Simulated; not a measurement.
# A convergence test on BeTe (F-43m): wavefunction cutoff

Aim: see how gap, energy and time of BeTe (F-43m) follow the wavefunction cutoff.

Program: an electronic-structure code. Level of theory: DFT, PBE, plane waves, PAW; PAW set soft_1. Results are calculated unless marked as measured.

## 1. Starting point

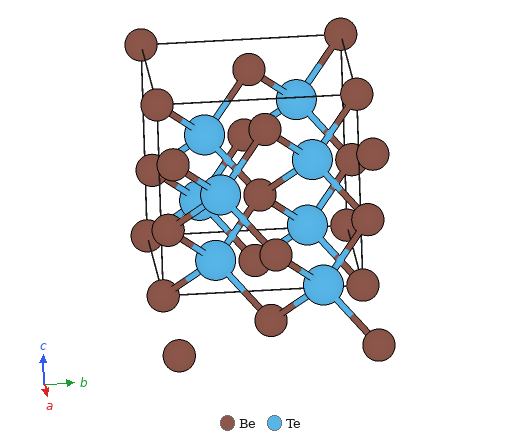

Start, viewed slightly off an axis; beryllium brown, tellurium blue. 2×1×1 cells are drawn. This picture shows the conventional cell, with its axes. Bonds to atoms that aren't drawn are left out. Some periodic images of atoms are drawn too.

The cell and positions are those that the Materials Project relaxed with its own functionals (PBE, PBE+U or r2SCAN), kept fixed. Spin-orbit coupling is left out unless a step names it.

## 2. Wavefunction cutoff: 190 eV

input.yaml reads:

```yaml
crystal:
  lattice:
    - [0.0, 2.8314587876, 2.8314587876]
    - [2.8314587876, 0.0, 2.8314587876]
    - [2.8314587876, 2.8314587876, 0.0]
  atoms:
    - { symbol: Be, position: [0.0, 0.0, 0.0] }
    - { symbol: Te, position: [0.75, 0.75, 0.75] }
kpoints:
  mp_grid: { grid: [8, 8, 8] }
  band_path:
    path:
      - [0.0, 0.0, 0.0]
      - [-0.5, -0.5, 0.0]
      - [-0.375, -0.375, 0.25]
      - [-0.375, 0.0, 0.375]
      - [0.0, 0.0, 0.5]
      - [-0.5, -0.25, 0.25]
    npoints: 1
hamiltonian:
  xc: pbe
  pseudopotentials: { kind: paw, paw: { folder: soft_1 } }
scf:
  occupations: { method: fermi_dirac, width: 0.02 }
  n_extra_bands: 4
  max_iter: 80
output:
  eigenvalues: true
basis:
  ecutwfc: 190.0
```

Started as:

```console
dft run input.yaml --threads 3 --pin off --max-ram 92160MiB --backend cuda --events-out ev --progress --plain --runs-dir out --devices 1 --max-vram 13GiB
```

Numbers of over 12 decimals in the logs are rounded to 6 here.

The log of the run:

```text
Warning: basis.ecutwfc = 190 eV is below the records' recommended 420 eV, and the density's cutoff is lower with it unless basis.ecutrho_ratio is high enough to keep the records' density cutoff: compare with a run at a higher cutoff
scf.n_extra_bands = 4 over 9 filled bands (N_el = 18.0): the run solves 13 bands
GPUs: using 1 of 1 available (devices: 1).
Engine: dft, x86_64-unknown-linux-gnu
Pseudopotentials: kind: paw
Pseudopotential: Be, paw, valence charge 2, recommended cutoff 420 eV (normal), soft_1/Be.paw
Pseudopotential: Te, paw, valence charge 16, recommended cutoff 420 eV (normal), soft_1/Te.paw
Functional definition: PBE
  parameter kappa = 0.804
  parameter beta = 0.066725
  exchange = pbe_x(kappa = kappa, mu = beta*pi^2/3)
  correlation = pbe_c(beta = beta)
device memory: the entry about to start is reckoned to put 0.6 GiB on a device that reports 56.3 GiB free (of which the cap on the GPU budget leaves the run 13.0 GiB)
GPU FFT provider: cuFFT
GPU libraries: cuBLAS 13.8.2, cuFFT 12.4.0, cuSOLVER 12.3.4
Crystal: 2 atoms, lattice volume = 45.401 Å³
Basis set: ecut = 190 eV, 283 PW (Γ)
Bands: 13, of which v1, the nominal top of the filled ones, is band 9 counted from 1 (8 counted from 0)
Symmetry: 24 space group operations
Space group: F-43m (ITA 216), of the structure as read, at distance tolerance 3.6e-5 Å
k-points: 29 of 512 (time reversal used)
Non-local potential: Be, projectors of the file, l = 0: 2, l = 1: 2, l = 2: 1
Non-local potential: Te, projectors of the file, l = 0: 2, l = 1: 2, l = 2: 2, l = 3: 1
PAW form: soft (Blöchl's): semilocal exchange-correlation on the pseudo side does not see the compensation charge
PAW one-centre angular grid: Be, 110 points (default); XC on 64 Gauss nodes
PAW one-centre angular grid: Te, 590 points (default); XC on 64 Gauss nodes
Initial density: superposition of atomic densities (chi_scale 0.1, normalization cell, long waves kept (reshape's long-wave potential 0.00 eV rms))
Initial wavefunctions: pseudopotential atomic-orbital guess
GPU buffer pool allocated for 8000 grid points (all kernels)
GPU transforms: local potential and band sums: pruned to the plane-wave sphere, on 18×18×18
Functional: x = pbe(κ = 0.804, μ = 0.219515), c = pbe(β = 0.066725)
SCF iter   1: F=—  HF=-7064.370107 eV  |F-HF|=—  |Δ(HF+E_count)|=         —  Δρ=5.08e-2  dr2=1.06e0  ethr=3.10e-3  ⟨swp⟩=5.8  Hψ=2275  notcnv=0
preconditioner: auto → none  [insulator: Δε(μ)=1.863 eV  Ē_g=10.179 eV  σ=0.020 eV  W_gap=1.00  n_scr=14 (ndim 8)  ℏωp=15.6 eV  f_vac=0.000  D(μ)=0.00/eV (n_scr^D=0)  ε∞_Penn≈3.3]
SCF iter   2: F=—  HF=-7063.514495 eV  |F-HF|=—  |Δ(HF+E_count)|=   8.56e-1  Δρ=1.58e-2  dr2=1.21e-1  ethr=3.10e-3  ⟨swp⟩=2.4  Hψ=1004  notcnv=0
SCF iter   3: F=—  HF=-7063.454692 eV  |F-HF|=—  |Δ(HF+E_count)|=   5.98e-2  Δρ=3.61e-3  dr2=6.22e-3  ethr=6.71e-4  ⟨swp⟩=3.0  Hψ=754  notcnv=0
SCF iter   4: F=—  HF=-7063.451572 eV  |F-HF|=—  |Δ(HF+E_count)|=   3.12e-3  Δρ=7.33e-4  dr2=1.14e-4  ethr=3.46e-5  ⟨swp⟩=2.4  Hψ=770  notcnv=0
SCF iter   5: F=—  HF=-7063.451703 eV  |F-HF|=—  |Δ(HF+E_count)|=   1.31e-4  Δρ=1.02e-4  dr2=2.32e-6  ethr=6.35e-7  ⟨swp⟩=2.4  Hψ=485  notcnv=0
SCF iter   6: F=—  HF=-7063.451757 eV  |F-HF|=—  |Δ(HF+E_count)|=   5.40e-5  Δρ=6.37e-6  dr2=1.36e-8  ethr=5.56e-10  ⟨swp⟩=4.9  Hψ=1402  notcnv=0
SCF iter   7: F=-7063.451757 eV  HF=-7063.451757 eV  |F-HF|=1.92e-10  |Δ(HF+E_count)|=   3.77e-8  Δρ=6.49e-7  dr2=3.22e-10  ethr=7.56e-11  ⟨swp⟩=1.0  Hψ=986  notcnv=0
SCF 1 converged in 7 iterations: F = -7063.451757 eV  dr2 = 3.22e-10
[...]
device memory: the entry about to start is reckoned to put 0.6 GiB on a device that reports 58.6 GiB free (of which the cap on the GPU budget leaves the run 13.0 GiB)
NSCF: frozen V_eff on 6 k-points
SCF converged after 7 iterations
Free energy (F): -7063.451757 eV
Harris-Foulkes:  -7063.451757 eV  (|F-HF|=1.92e-10)
Internal energy: -7063.451757 eV  (E = F + TS)
E sigma→0 (E₀):  -7063.451757 eV
Fermi energy:    8.179377 eV
--- Per-component energies (eV) ---
  E_band       = -291.217470
  E_kinetic    = 219.202499
  E_local      = -1741.104999  (includes V_loc(G=0)·N_el)
  E_nonlocal   = 62.376047
  E_hartree    = 853.704290
  E_xc         = -146.144119
  E_vxc        = -126.661427  (∫ρ·V_xc dr)
  E_paw        = -4730.649834  (= ΣΔE_a)
  E_vpaw       = -412.442857  (= ΣTr[D̂ρ^β])
  E_aug_tail   = 0.005572  (compensation charges beyond the density's cutoff)
  E_ewald      = -1580.841214
  E_smearing   = -0.000000  (= −TS)
  E_closure    = -0.000000  (closes the sum)
  Σ components = -7063.451757   (vs F -7063.451757, Δ=0.00e0)
--- Band table (eV; the first three rows and the last of 29) ---
  k-point 0: bands = [... 5 lower, -5.3282, 7.1483, 7.1483, 7.1483, 10.5924, 10.8930, 10.8930, 10.8930]
  k-point 1: bands = [... 5 lower, -5.1823, 5.8732, 6.9811, 6.9811, 10.6253, 11.2311, 11.2311, 12.0957]
  k-point 2: bands = [... 5 lower, -4.8066, 3.9025, 6.5563, 6.5563, 10.4063, 11.7542, 11.7542, 14.1178]
  k-point 28: bands = [... 5 lower, -3.6291, 2.7224, 3.6274, 4.0847, 12.5675, 12.6852, 12.8715, 13.5405]
```

Run time: 9.5 s. Hardware: 1 × NVIDIA H100 80GB HBM3 (shared by 6 runs) with 3 threads of AMD EPYC 7R13 (Zen 3), shared host; peak memory 0.88 GiB; 4 s of CPU time.

In the SCF lines HF is the Harris–Foulkes energy and dr2 the Hartree energy of the density residual, in eV; the loop may stop once dr2 is under the threshold and the program's other checks hold. Hψ counts applications of the Hamiltonian.

Numbers from this step:

```
gap                  : 2.062 eV
valence top at       : Γ
conduction bottom at : X
least direct gap     : 3.444 eV
```

The gap is indirect, with the least direct gap 1.38 eV higher.

## 3. Wavefunction cutoff: 290 eV

input.yaml, as its differences from that of step 2:

```diff
@@ -23,3 +23,3 @@
 scf:
-  occupations: { method: fermi_dirac, width: 0.02 }
+  occupations: { method: fixed }
   n_extra_bands: 4
@@ -29,2 +29,2 @@
 basis:
-  ecutwfc: 190.0
+  ecutwfc: 290.0
```

The log of the run:

```text
[...]
GPUs: using 1 of 1 available (devices: 1).
[...]
GPU FFT provider: cuFFT
GPU libraries: cuBLAS 13.8.2, cuFFT 12.4.0, cuSOLVER 12.3.4
Crystal: 2 atoms, lattice volume = 45.401 Å³
Basis set: ecut = 290 eV, 531 PW (Γ)
Bands: 13, of which v1, the nominal top of the filled ones, is band 9 counted from 1 (8 counted from 0)
[... 1 set-up line as in the run before ...]
[...]
Fermi energy:    7.173508 eV
[...]
--- Band table (eV; the first three rows and the last of 29) ---
  k-point 0: bands = [... 5 lower, -5.0226, 7.1735, 7.1735, 7.1735, 10.8212, 10.8212, 10.8212, 10.8713]
  k-point 1: bands = [... 5 lower, -4.8788, 5.8838, 6.9469, 6.9469, 10.6978, 11.1571, 11.1571, 12.1978]
  k-point 2: bands = [... 5 lower, -4.4828, 3.9180, 6.5216, 6.5216, 10.4651, 11.6845, 11.6845, 14.1438]
  k-point 28: bands = [... 5 lower, -3.2192, 2.6712, 3.5763, 4.0539, 12.4773, 12.7162, 12.7763, 13.3215]
[key lines of the parts left out:]
SCF converged after 7 iterations
Free energy (F): -7073.443056 eV
```

Run time: 11 s. Hardware: 1 × NVIDIA H100 80GB HBM3 (shared by 6 runs) with 3 threads; peak memory 0.87 GiB.

Numbers from this step:

| Property | Result |
| --- | --- |
| gap | 2.031 eV |
| valence top at | Γ |
| conduction bottom at | X |
| least direct gap | 3.648 eV |

The gap is 2.031 eV, −0.032 eV from the run before at this level.

## 4. Wavefunction cutoff: 420 eV (the default)

input.yaml, the sections that differ from step 3:

```yaml
kpoints:
  mp_grid: { grid: [8, 8, 8] }
  band_path:
    path:
      - [[0.0, 0.0, 0.0], [-0.5, -0.5, 0.0], [-0.375, -0.375, 0.25]]
      - [[-0.375, 0.0, 0.375], [0.0, 0.0, 0.0], [0.0, 0.0, 0.5], [-0.5, -0.25, 0.25], [-0.5, -0.5, 0.0]]
    npoints: 10
scf:
  occupations: { method: fermi_dirac, width: 0.02 }
  n_extra_bands: 4
output:
  eigenvalues: true
  write_density: true
  write_potential: true
  elf: true
  volumetric_format: npy
# crystal, hamiltonian: as in step 3
# basis: removed
```

The log of the run:

```text
[...]
GPUs: using 1 of 1 available (devices: 1).
[...]
GPU FFT provider: cuFFT
GPU libraries: cuBLAS 13.8.2, cuFFT 12.4.0, cuSOLVER 12.3.4
Crystal: 2 atoms, lattice volume = 45.401 Å³
Basis set: ecut = 420 eV, 893 PW (Γ)
Bands: 13, of which v1, the nominal top of the filled ones, is band 9 counted from 1 (8 counted from 0)
[... 1 set-up line as in the run before ...]
[...]
Fermi energy:    8.188700 eV
[...]
--- Band table (eV; the first three rows and the last of 29) ---
  k-point 0: bands = [... 5 lower, -5.0150, 7.1755, 7.1755, 7.1755, 10.8163, 10.8163, 10.8163, 10.8800]
  k-point 1: bands = [... 5 lower, -4.8711, 5.8844, 6.9481, 6.9481, 10.6967, 11.1523, 11.1523, 12.1979]
  k-point 2: bands = [... 5 lower, -4.4752, 3.9177, 6.5213, 6.5213, 10.4636, 11.6781, 11.6781, 14.1330]
  k-point 28: bands = [... 5 lower, -3.2090, 2.6702, 3.5758, 4.0545, 12.4729, 12.7135, 12.7670, 13.3139]
[key lines of the parts left out:]
SCF converged after 7 iterations
Free energy (F): -7073.540101 eV
```

It took 9.4 s on 1 × NVIDIA H100 80GB HBM3 (shared by 6 runs) with 3 threads; peak memory 0.89 GiB.

This step gave:

| Property | Result |
| --- | --- |
| gap | 2.026 eV |
| valence top at | Γ |
| conduction bottom at | X |
| least direct gap | 3.641 eV |

The gap is 2.026 eV, −0.004 eV from the run before at this level.

## 5. Wavefunction cutoff: 630 eV

input.yaml, the sections that differ from step 4:

```yaml
kpoints:
  mp_grid: { grid: [8, 8, 8] }
  band_path:
    path:
      - [0.0, 0.0, 0.0]
      - [-0.5, -0.5, 0.0]
      - [-0.375, -0.375, 0.25]
      - [-0.375, 0.0, 0.375]
      - [0.0, 0.0, 0.5]
      - [-0.5, -0.25, 0.25]
    npoints: 1
scf:
  occupations: { method: fixed }
  n_extra_bands: 4
  max_iter: 80
output:
  eigenvalues: true
basis:
  ecutwfc: 630.0
# crystal, hamiltonian: as in step 4
```

The log of the run:

```text
[...]
GPUs: using 1 of 1 available (devices: 1).
[...]
GPU FFT provider: cuFFT
GPU libraries: cuBLAS 13.8.2, cuFFT 12.4.0, cuSOLVER 12.3.4
Crystal: 2 atoms, lattice volume = 45.401 Å³
Basis set: ecut = 630 eV, 1639 PW (Γ)
Bands: 13, of which v1, the nominal top of the filled ones, is band 9 counted from 1 (8 counted from 0)
[... 1 set-up line as in the run before ...]
[...]
Fermi energy:    7.175456 eV
[...]
--- Band table (eV; the first three rows and the last of 29) ---
  k-point 0: bands = [... 5 lower, -5.0151, 7.1755, 7.1755, 7.1755, 10.8159, 10.8159, 10.8159, 10.8796]
  k-point 1: bands = [... 5 lower, -4.8711, 5.8844, 6.9480, 6.9480, 10.6962, 11.1518, 11.1518, 12.1973]
  k-point 2: bands = [... 5 lower, -4.4752, 3.9176, 6.5212, 6.5212, 10.4631, 11.6776, 11.6776, 14.1318]
  k-point 28: bands = [... 5 lower, -3.2090, 2.6701, 3.5758, 4.0545, 12.4726, 12.7125, 12.7663, 13.3132]
[key lines of the parts left out:]
SCF converged after 7 iterations
Free energy (F): -7073.541131 eV
```

Run time: 13 s. Hardware: 1 × NVIDIA H100 80GB HBM3 (shared by 6 runs) with 3 threads; peak memory 0.87 GiB.

Numbers from this step:

```yaml
gap: 2.026 eV
valence_top_at: Γ
conduction_bottom_at: X
least_direct_gap: 3.640 eV
```

The gap is 2.026 eV, as in the run before at this level.

## 6. The series

Differences are against the last row; a negative gap means that bands overlap, and a run with a band path holds that path's time. Times are wall times on 1 × NVIDIA H100 80GB HBM3 (shared by 6 runs) with 3 threads of AMD EPYC 7R13 (Zen 3), shared host, good to a factor of about two.

```tsv
wavefunction cutoff	gap (eV)	direct gap (eV)	gap error (eV)	energy error (meV/atom)	irreducible k	time
190 eV	2.062	3.444	+0.036	+5044.7	29	9.5 s
290 eV	2.031	3.648	+0.004	+49.0	29	11 s
420 eV	2.026	3.641	+0.0002	+0.5	29	9.4 s
630 eV	2.026	3.640	+0.000	+0.0	29	13 s
```

## 7. Results

| Quantity | Value |
| --- | --- |
| 190 eV | 2.062 eV |
| 290 eV | 2.031 eV |
| 420 eV | 2.026 eV |
| 630 eV | 2.026 eV |

What this shows: The gap holds to 0.02 eV from 290 eV on. At 190 eV the gap is off by +0.036 eV and the energy by +5045 meV/atom.

[Paths, hosts, dates, memory and timing lines, banners, echoed tables and standing remarks are left out of the program output.]

[Logs are printed without paths, hosts, clocks, repeated set-up lines and the standing remarks that a program may print on its own settings, such as how far it seeks lower states.]

[Runs of the session that timed out or met a known fault of the program may be left out.]

[Cells called generated may have been cut or substituted from an entry of the Crystallography Open Database or the Materials Project.]

[Hosts, paths, dates, database ids (printed as entryN), source tags and the programs' standing remarks are cut or masked in the printed files.]
